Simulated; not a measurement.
# How much light does one layer of MoS₂ absorb?

A sheet of MoS₂, a = 3.185 Å in the plane. Its cell was built from a single layer of WS₂, with all W replaced by Mo. The response was computed with LDA, for independent particles, on a mesh of 18 × 18 × 1 k-points, with Gaussian lines of 0.17 eV full width. The curve is for a free sheet in a vacuum, with light falling on it at a right angle.

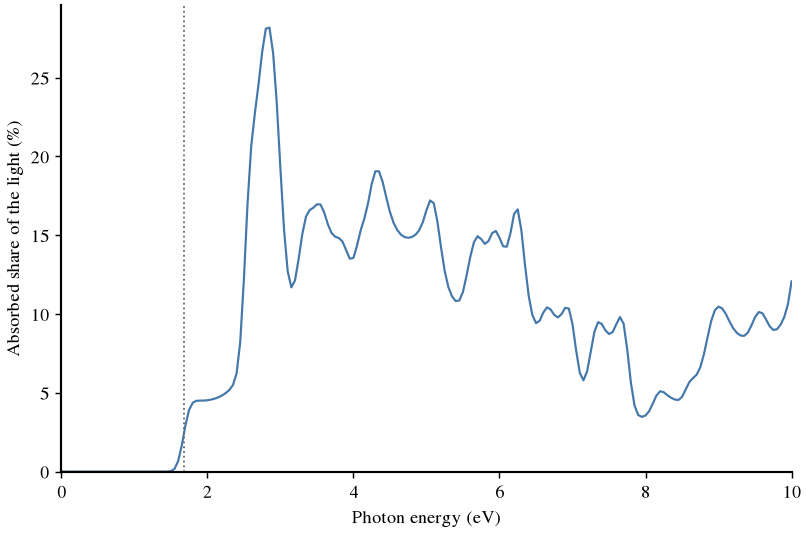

The dotted line marks the smallest vertical gap on the mesh, 1.67 eV. In the range drawn absorption is strongest at 2.9 eV, where the sheet takes up 28.2 % of the light.

The attraction between electron and hole, which binds excitons especially strongly in sheets, is left out. Local fields are left out too. LDA as a rule gives too small a gap, which the missing attraction, strong in sheets, offsets in part.

Run time: 17 s on 4 threads of AMD EPYC 7R43 (Zen 3), shared host (SCF and optical response, LDA, MoS2, 3 atoms, k-mesh 10×10×1, cutoff 420 eV, dense mesh 18×18×1).
